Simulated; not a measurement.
## Single-point calculation of Na₂Sb

- system: Na₂Sb, multiplicity 2
- method: UKS BHLYP-d3bj/x2c-TZVPPall

Some settings of this run were made unusual or wrong on purpose. The geometry comes from this level: PBE0-D4/def2-TZVP.

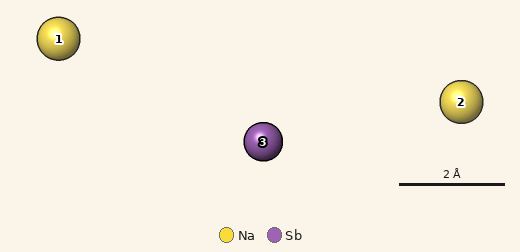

**Figure 1.** The input geometry (ball-and-stick view, seen at an oblique angle; atoms are numbered from 1 in the order of the input).

**Input file**
```yaml
crystal:
  periodic: [false, false, false]
  atoms:
    - {symbol: Na, position_ang: [-0.812015, 2.003490, 3.490749]}
    - {symbol: Na, position_ang: [0.697717, 0.376050, -4.040020]}
    - {symbol: Sb, position_ang: [0.088138, -2.447442, 0.493887]}
basis:
  gaussian: {orbitals: x2c-TZVPPall}
magnetization: {spin_polarized: true, initial_magnetization: 1}
hamiltonian: {xc: {name: BHLYP}, dispersion: d3bj}
scf: {omitted_lower_state_checks: [starts]}
```

Launch command:
```bash
dft run in.yaml --threads 4 --pin off --events-out ev --progress --plain --max-ram 3916MiB
```

**Log**
```
Functional definition: BHLYP
  name "BHLYP"
  cite "Becke, J. Chem. Phys. 98, 1372 (1993) doi:10.1063/1.464304"
  cite "Becke, Phys. Rev. A 38, 3098 (1988) doi:10.1103/PhysRevA.38.3098"
  cite "Lee, Yang & Parr, Phys. Rev. B 37, 785 (1988) doi:10.1103/PhysRevB.37.785"
  parameter a = 0.5
  exchange = (1 - a)*b88_x + a*exact_x
  correlation = lyp_c
these checks for a lower state are left out or cut short: starts
1158 factors; integrals over basis functions are off by at most 1.8e-4 eV
mean field evaluation 1: about -185187.4892 eV, gradient 1.7e1 eV
mean field evaluation 2: about -185147.9889 eV, gradient 3.8e1 eV
mean field evaluation 4: about -185192.8442 eV, gradient 1.1e1 eV
mean field evaluation 8: about -185193.9012 eV, gradient 7.0e0 eV
mean field evaluation 16: about -185196.0437 eV, gradient 2.3e-5 eV
mean field -185196.04372132 eV, -6805.8290763715 hartree, gradient 2.4e-5 eV, S^2 2.600033; 0 other end points of the search recorded, 0 dependent functions left out
reference -185196.04390353 eV, -6805.8290830675 hartree; 37, 36 occupied and 87, 88 virtual orbitals, 1158 factors
Total energy: -185196.11098105 eV, -6805.8315481211 hartree
Relativity: scalar
Checks for a lower state left out: starts
```

**What the run reported**

- outcome: converged
- total energy: −185196.1110 eV
- mean-field energy: −185196.0439 eV
- dispersion energy: −0.0671 eV
- ⟨S²⟩: 2.600
- SCF solution under orbital rotations: stable
- hardware: 4 threads of Arm Neoverse V1, 95 GiB of memory available, shared host
- wall time: 3.9 s (CPU time 14 s)
- peak memory: 0.42 GiB

**What went wrong**

A setting was made wrong on purpose: the coordinates are scaled as if typed in the wrong unit. The program still converged, but the numbers can't be taken as results for the intended system. ⟨S²⟩ is 2.60 against 0.75 for a pure state: the solution is spin-contaminated.
